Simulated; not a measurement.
# GaP: n-type power factor against doping

GaP in the cubic space group F4̄3m, a = 5.451 Å, at 600 K. Bands from the unnamed code (r²SCAN, 16 × 16 × 16 k-points) were interpolated to a fine mesh. The curves assume rigid bands and one relaxation time τ for all carriers. The cell is the measured one.

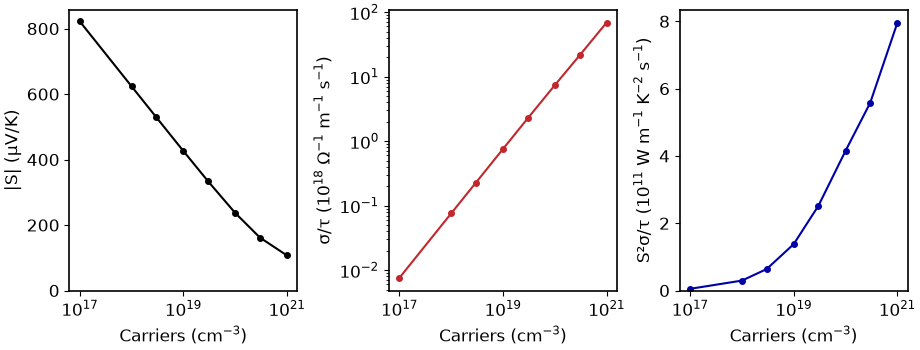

More electrons conduct better but lower |S|; S²σ weighs the two. Here S²σ/τ still rises at 10²¹ cm⁻³, the heaviest doping shown, where |S| is 107 µV/K. To turn this into a power factor one needs τ, which these bands don't give: with τ = 10 fs it would be 80 µW cm⁻¹ K⁻². Whether the crystal can be doped that far is another question.

Values given without a source come from calculations.

Wall times in the study that this comes from, which may hold more runs than are used here (unnamed code, r2SCAN, GaP, 2 atoms, k-mesh 8×8×8, cutoff 500 eV), all on 4 threads of Arm Neoverse V1, shared host:

| run | dense mesh | runs | wall time |
| --- | --- | --- | --- |
| SCF | – | 1 | 1.6 s |
| SCF, dense-mesh levels and bands, from a saved state | 16×16×16 | 1 | 4.5 s |
| SCF and states at listed k-points, from a saved state | – | 3 | 1.7 to 5.3 s each |
